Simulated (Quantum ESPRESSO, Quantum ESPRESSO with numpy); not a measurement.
# Band extrema and thermoelectric coefficients of HfO2, part 7 of 7

Aim: where do the bands of HfO2 have their extrema, how heavy are electrons and holes, and what Seebeck coefficient follows?

Quantum ESPRESSO 7.5; DFT PBEsol, scalar-relativistic, plane waves, GBRV ultrasoft pseudopotentials.

So far. Step 6 (Bands along a path): The path shows an indirect gap of 4.61 eV (valence top at A, conduction bottom at Γ). The least direct gap is 4.70 eV. Step 9 (Effective masses): The refined gap is 4.606 eV, within a few meV of the value on the ground-state mesh. Spin–orbit coupling is left out, and with these heavy atoms it can move the edges and change the masses.

## Step 10: Transport from the interpolated bands

Boltzmann transport with one relaxation time: doping only moves the chemical potential, and τ drops out of the Seebeck and Hall coefficients.

This step: DFT PBEsol, scalar-relativistic, plane waves, GBRV ultrasoft pseudopotentials (Quantum ESPRESSO with numpy post-processing).

Numbers from this step:

```
hole density-of-states mass at 300 K     : 8.09 m_e, all valleys
electron density-of-states mass at 300 K : 0.936 m_e, all valleys; rough where light
gap used                                 : 4.606 eV
```

Rigid bands, constant relaxation time; rows that the mesh does not resolve are left out; y agrees with x. Transport, by row, the first 40 of 48 rows:

| T (K) | doping (cm^-3, + holes) | mu - E_VBM (eV) | S x (uV/K) | S z (uV/K) | sigma/tau x (1/(Ω m s)) | sigma/tau z (1/(Ω m s)) | kappa_e/tau x (W/(m K s)) | kappa_e/tau z (W/(m K s)) | S² sigma/tau x (W/(m K² s)) | S² sigma/tau z (W/(m K² s)) | R_H, B along z (cm³/C) | Lorenz number (1e-8 V²/K²) | conductivity mass (m_e) | minority/majority carriers | mean S with tau ~ 1/DOS (uV/K) |
| --- | --- | --- | --- | --- | --- | --- | --- | --- | --- | --- | --- | --- | --- | --- | --- |
| 300 | -1.00e21 | 4.866 | -43.5 | -44 | 2.98e19 | 1.84e19 | 2.10e14 | 1.31e14 | 5.63e10 | 3.57e10 | -0.00628 | 2.35 | 1.08 | 1.00e-82 | -16 |
| 300 | -3.00e20 | 4.739 | -88.4 | -85.6 | 1.02e19 | 6.40e18 | 6.67e13 | 4.25e13 | 7.95e10 | 4.69e10 | -0.0212 | 2.19 | 0.948 | 4.70e-80 | -49.9 |
| 300 | -1.00e20 | 4.672 | -150.9 | -141.8 | 3.46e18 | 2.30e18 | 2.23e13 | 1.50e13 | 7.90e10 | 4.62e10 | -0.0637 | 2.15 | 0.916 | 1.90e-78 | -88.2 |
| 300 | -3.00e19 | 4.623 | -232.3 | -218.5 | 1.04e18 | 7.32e17 | 6.83e12 | 4.71e12 | 5.60e10 | 3.50e10 | -0.211 | 2.18 | 0.903 | 4.20e-77 | -153.5 |
| 300 | -1.00e19 | 4.588 | -317.4 | -302.6 | 3.46e17 | 2.50e17 | 2.29e12 | 1.58e12 | 3.49e10 | 2.29e10 | -0.631 | 2.18 | 0.897 | 4.80e-76 | -235.1 |
| 300 | -3.00e18 | 4.555 | -417.3 | -402.3 | 1.04e17 | 7.59e16 | 6.87e11 | 4.76e11 | 1.81e10 | 1.23e10 | -2.1 | 2.18 | 0.894 | 5.90e-75 | -334.2 |
| 300 | -1.00e18 | 4.526 | -510.8 | -495.7 | 3.46e16 | 2.54e16 | 2.29e11 | 1.59e11 | 9.03e9 | 6.24e9 | -6.31 | 2.17 | 0.894 | 5.40e-74 | -427.5 |
| 300 | -1.00e17 | 4.466 | -708.7 | -693.6 | 3.46e15 | 2.54e15 | 2.29e10 | 1.59e10 | 1.74e9 | 1.22e9 | -63 | 2.17 | 0.893 | 5.50e-72 | -625.3 |
| 300 | 1.00e17 | 0.2239 | 990.3 | 997.9 | 1.17e15 | 2.22e15 | 6.89e9 | 1.02e10 | 1.15e9 | 2.21e9 | 115 | 1.75 | 1.85 | 5.50e-72 | 924.4 |
| 300 | 1.00e18 | 0.1644 | 791.9 | 799.5 | 1.17e16 | 2.22e16 | 6.89e10 | 1.02e11 | 7.35e9 | 1.42e10 | 11.5 | 1.75 | 1.85 | 5.50e-74 | 726 |
| 300 | 3.00e18 | 0.1359 | 697.3 | 704.8 | 3.52e16 | 6.67e16 | 2.07e11 | 3.06e11 | 1.71e10 | 3.31e10 | 3.84 | 1.75 | 1.85 | 6.10e-75 | 631.4 |
| 300 | 1.00e19 | 0.1048 | 593.7 | 601.1 | 1.17e17 | 2.22e17 | 6.88e11 | 1.02e12 | 4.13e10 | 8.03e10 | 1.15 | 1.75 | 1.85 | 5.50e-76 | 528.1 |
| 300 | 3.00e19 | 0.0762 | 499.5 | 506.5 | 3.50e17 | 6.67e17 | 2.06e12 | 3.07e12 | 8.74e10 | 1.71e11 | 0.384 | 1.75 | 1.85 | 6.10e-77 | 434.5 |
| 300 | 1.00e20 | 0.0444 | 397.2 | 402.9 | 1.16e18 | 2.22e18 | 6.84e12 | 1.03e13 | 1.83e11 | 3.61e11 | 0.115 | 1.76 | 1.86 | 5.30e-78 | 334.5 |
| 300 | 3.00e20 | 0.0141 | 306.4 | 308.7 | 3.43e18 | 6.67e18 | 2.03e13 | 3.11e13 | 3.22e11 | 6.35e11 | 0.0386 | 1.77 | 1.88 | 5.50e-79 | 249 |
| 300 | 1.00e21 | -0.0233 | 213.3 | 206.9 | 1.10e19 | 2.20e19 | 6.63e13 | 1.07e14 | 5.01e11 | 9.42e11 | 0.0116 | 1.82 | 1.92 | 3.90e-80 | 167.2 |
| 600 | -1.00e21 | 4.85 | -90.3 | -90.4 | 2.83e19 | 1.76e19 | 4.01e14 | 2.43e14 | 2.30e11 | 1.44e11 | -0.00631 | 2.35 | 1.14 | 3.80e-41 | -33.6 |
| 600 | -3.00e20 | 4.715 | -155.4 | -152.5 | 9.58e18 | 6.02e18 | 1.19e14 | 7.58e13 | 2.31e11 | 1.40e11 | -0.0213 | 2.08 | 1.01 | 1.70e-39 | -94.9 |
| 600 | -1.00e20 | 4.632 | -234.8 | -228.6 | 3.30e18 | 2.12e18 | 3.95e13 | 2.58e13 | 1.82e11 | 1.11e11 | -0.0638 | 2.01 | 0.97 | 2.60e-38 | -162.7 |
| 600 | -3.00e19 | 4.559 | -331.5 | -323.3 | 9.98e17 | 6.54e17 | 1.19e13 | 7.88e12 | 1.10e11 | 6.84e10 | -0.213 | 1.99 | 0.957 | 3.50e-37 | -252.3 |
| 600 | -1.00e19 | 4.498 | -423.9 | -414.9 | 3.34e17 | 2.20e17 | 3.97e12 | 2.64e12 | 5.99e10 | 3.79e10 | -0.637 | 1.99 | 0.953 | 3.40e-36 | -342.3 |
| 600 | -3.00e18 | 4.435 | -526.7 | -517.5 | 1.00e17 | 6.62e16 | 1.19e12 | 7.94e11 | 2.78e10 | 1.77e10 | -2.12 | 1.99 | 0.952 | 3.90e-35 | -444.4 |
| 600 | -1.00e18 | 4.378 | -621.2 | -611.9 | 3.34e16 | 2.21e16 | 3.98e11 | 2.65e11 | 1.29e10 | 8.27e9 | -6.37 | 1.99 | 0.951 | 3.50e-34 | -538.5 |
| 600 | -1.00e17 | 4.259 | -819.5 | -810.2 | 3.34e15 | 2.21e15 | 3.98e10 | 2.65e10 | 2.24e9 | 1.45e9 | -63.7 | 1.99 | 0.951 | 3.50e-32 | -736.7 |
| 600 | 1.00e17 | 0.5137 | 1083 | 1072 | 1.10e15 | 2.00e15 | 1.08e10 | 1.88e10 | 1.29e9 | 2.30e9 | 101 | 1.6 | 2.02 | 3.50e-32 | 1041 |
| 600 | 1.00e18 | 0.3947 | 884.5 | 873.6 | 1.10e16 | 2.00e16 | 1.08e11 | 1.88e11 | 8.59e9 | 1.52e10 | 10.1 | 1.6 | 2.02 | 3.50e-34 | 842.6 |
| 600 | 3.00e18 | 0.3378 | 789.8 | 779 | 3.30e16 | 5.99e16 | 3.23e11 | 5.64e11 | 2.06e10 | 3.64e10 | 3.38 | 1.6 | 2.02 | 3.90e-35 | 747.9 |
| 600 | 1.00e19 | 0.2755 | 686.1 | 675.2 | 1.10e17 | 2.00e17 | 1.08e12 | 1.88e12 | 5.17e10 | 9.11e10 | 1.01 | 1.6 | 2.02 | 3.50e-36 | 644.2 |
| 600 | 3.00e19 | 0.2186 | 591.5 | 580.6 | 3.29e17 | 5.99e17 | 3.23e12 | 5.64e12 | 1.15e11 | 2.02e11 | 0.338 | 1.6 | 2.02 | 3.90e-37 | 549.8 |
| 600 | 1.00e20 | 0.1559 | 488 | 477 | 1.10e18 | 1.99e18 | 1.08e13 | 1.88e13 | 2.61e11 | 4.54e11 | 0.101 | 1.6 | 2.02 | 3.50e-38 | 446.7 |
| 600 | 3.00e20 | 0.0977 | 394 | 382.7 | 3.29e18 | 5.96e18 | 3.22e13 | 5.67e13 | 5.10e11 | 8.74e11 | 0.0336 | 1.61 | 2.02 | 3.70e-39 | 353.8 |
| 600 | 1.00e21 | 0.0305 | 292.3 | 280.4 | 1.09e19 | 1.97e19 | 1.07e14 | 1.91e14 | 9.32e11 | 1.55e12 | 0.00991 | 1.63 | 2.04 | 3.10e-40 | 255.6 |
| 900 | -1.00e21 | 4.813 | -142.1 | -134.4 | 2.56e19 | 1.57e19 | 5.54e14 | 2.97e14 | 5.16e11 | 2.84e11 | -0.00646 | 2.34 | 1.27 | 4.40e-27 | -56.8 |
| 900 | -3.00e20 | 4.671 | -214.6 | -208.5 | 8.64e18 | 5.39e18 | 1.71e14 | 9.81e13 | 3.98e11 | 2.34e11 | -0.0217 | 2.16 | 1.12 | 9.20e-26 | -134 |
| 900 | -1.00e20 | 4.568 | -298.7 | -291.7 | 2.98e18 | 1.88e18 | 5.73e13 | 3.36e13 | 2.66e11 | 1.60e11 | -0.065 | 2.1 | 1.08 | 1.00e-24 | -215 |
| 900 | -3.00e19 | 4.467 | -398.3 | -390.8 | 9.06e17 | 5.76e17 | 1.72e13 | 1.02e13 | 1.44e11 | 8.79e10 | -0.216 | 2.08 | 1.06 | 1.30e-23 | -312.6 |
| 900 | -1.00e19 | 4.38 | -491.7 | -484 | 3.03e17 | 1.93e17 | 5.73e12 | 3.42e12 | 7.33e10 | 4.52e10 | -0.649 | 2.07 | 1.06 | 1.20e-22 | -405.3 |
| 900 | -3.00e18 | 4.286 | -595 | -587.2 | 9.10e16 | 5.80e16 | 1.72e12 | 1.03e12 | 3.22e10 | 2.00e10 | -2.16 | 2.07 | 1.06 | 1.30e-21 | -508.3 |
| 900 | -1.00e18 | 4.2 | -689.6 | -681.7 | 3.04e16 | 1.94e16 | 5.74e11 | 3.42e11 | 1.44e10 | 9.00e9 | -6.49 | 2.07 | 1.06 | 1.20e-20 | -602.8 |
| 900 | -1.00e17 | 4.022 | -887.9 | -880.1 | 3.04e15 | 1.94e15 | 5.74e10 | 3.42e10 | 2.39e9 | 1.50e9 | -64.9 | 2.07 | 1.06 | 1.20e-18 | -801.1 |

Mean of the diagonal. Seebeck coefficient against p-type doping:

| p-type doping (cm^-3) | 300 K (μV/K) | 600 K (μV/K) | 900 K (μV/K) |
| --- | --- | --- | --- |
| 1.0e17 | 993 | 1079 | 1119 |
| 1.0e18 | 794 | 881 | 920 |
| 3.0e18 | 700 | 786 | 826 |
| 1.0e19 | 596 | 682 | 722 |
| 3.0e19 | 502 | 588 | 627 |
| 1.0e20 | 399 | 484 | 524 |
| 3.0e20 | 307 | 390 | 429 |
| 1.0e21 | 211 | 288 | 326 |

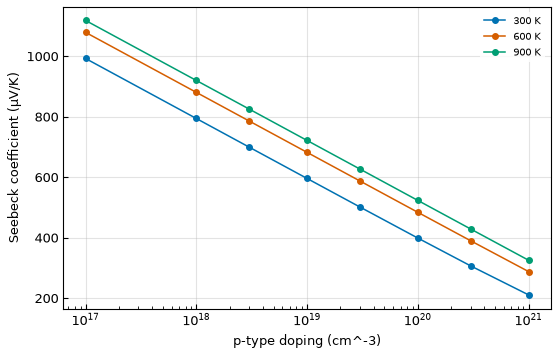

Seebeck coefficient, plotted against p-type doping.

The density of states has structure finer than the step of the table below, so its rows give means over 0.5 eV, whole bins alone (the curve runs from -1.5 to 6.1 eV). Peaks (eV: height): -0.94: 7.94, -0.26: 6.87, 5.46: 10.3, 5.78: 10.7.

Table of density of states by energy, zero at the valence-band maximum; means over each step:

| energy (eV) | density of states (states/eV/cell) |
| --- | --- |
| -1.0 | 6.17 |
| -0.5 | 6.01 |
| 0.0 | 2.33 |
| 0.5 | 0 |
| 1.0 | 0 |
| 1.5 | 0 |
| 2.0 | 0 |
| 2.5 | 0 |
| 3.0 | 0 |
| 3.5 | 0 |
| 4.0 | 0 |
| 4.5 | 0.0420 |
| 5.0 | 1.81 |
| 5.5 | 7.70 |

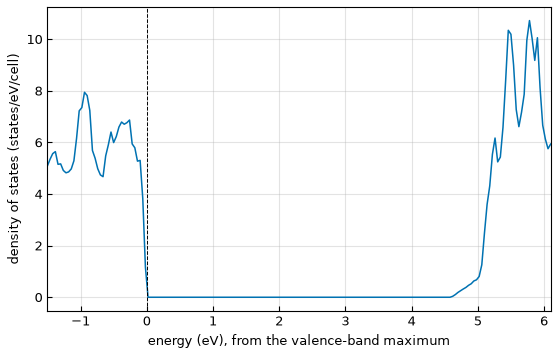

Density of states against energy.

Settings: bands on 14×14×10 points, 1388 star functions (5 a point), sums on 81×81×55; no shift of the gap.

The thermal density-of-states mass of electrons, 0.94 mₑ, agrees with 0.85 mₑ from the curvature and the valley count.

## Step 11: Summary of results

```yaml
gap: 4.606 eV, indirect
valence_band_maximum: A
conduction_band_minimum: Γ
electron_masses_m: 0.785, 0.785, 0.996
hole_masses_along_100_from_the_top_branch_down_m: 0.997, 0.997
hole_masses_along_001_from_the_top_branch_down_m: 2.64, 2.64
seebeck_coefficient_at_300_k_n_type_1e19_cm_minus3_x_y_z: -317, -317, -303 µV/K
seebeck_coefficient_at_300_k_p_type_1e19_cm_minus3_x_y_z: 594, 594, 601 µV/K
```

What this shows: HfO2 has an indirect gap of 4.61 eV at this level, from A to Γ, with conductivity masses of 0.84 mₑ (from the curvature) for electrons and 1.9 mₑ (thermal average) for holes. The valence top is 2-fold degenerate, so holes have several branches whose masses depend on direction. At 1e20 cm⁻³ and 300 K the power factor over τ is larger for holes, by a factor of 3.6; equal relaxation times are assumed, which favours heavy bands. Between 1e17 and 1e18 cm⁻³ the Seebeck coefficient of holes falls by 198 µV/K, the (k/e) ln 10 = 198 µV/K a decade of a non-degenerate gas. At 300 K and 1e18 cm⁻³ the electrons give a Lorenz number of 2.17e-8 V²/K², against 1.86e-8 for one parabolic band: non-parabolic or further bands raise it, and so does an edge that the interpolation resolves poorly, so the value is rough. Semilocal functionals usually give gaps that are too small, and light masses that are too light along with them. Spin–orbit coupling is left out, which can shift and split bands of the heavier elements.

Wall times in the study that this comes from, which may hold more runs than are used here (Quantum ESPRESSO's pw.x, PBEsol, HfO2, 6 atoms, cutoff 45 Ry), all on 8 MPI ranks of Arm Neoverse V1, shared host:

| run | k-mesh | dense mesh | runs | wall time |
| --- | --- | --- | --- | --- |
| SCF | 6×6×4 | – | 2 | 7.8 to 12 s each |
| cell relaxation | 6×6×4 | – | 1 | 72 s |
| states at fixed density | 14×14×10 | 14×14×10 | 1 | 20 s |
| bands at fixed density | – | – | 4 | 3.2 to 26 s each |

Each time is that of one step. Some steps read the files of earlier runs, which need not all be listed here.

[Launcher and loader lines and one remark on files are left out of these logs.]

[Logs are printed without paths, hosts, clocks, repeated set-up lines and the standing remarks that a program may print on its own settings, such as how far it seeks lower states.]

[Hosts, paths, dates, database ids (printed as entryN), source tags and the programs' standing remarks are cut or masked in the printed files.]
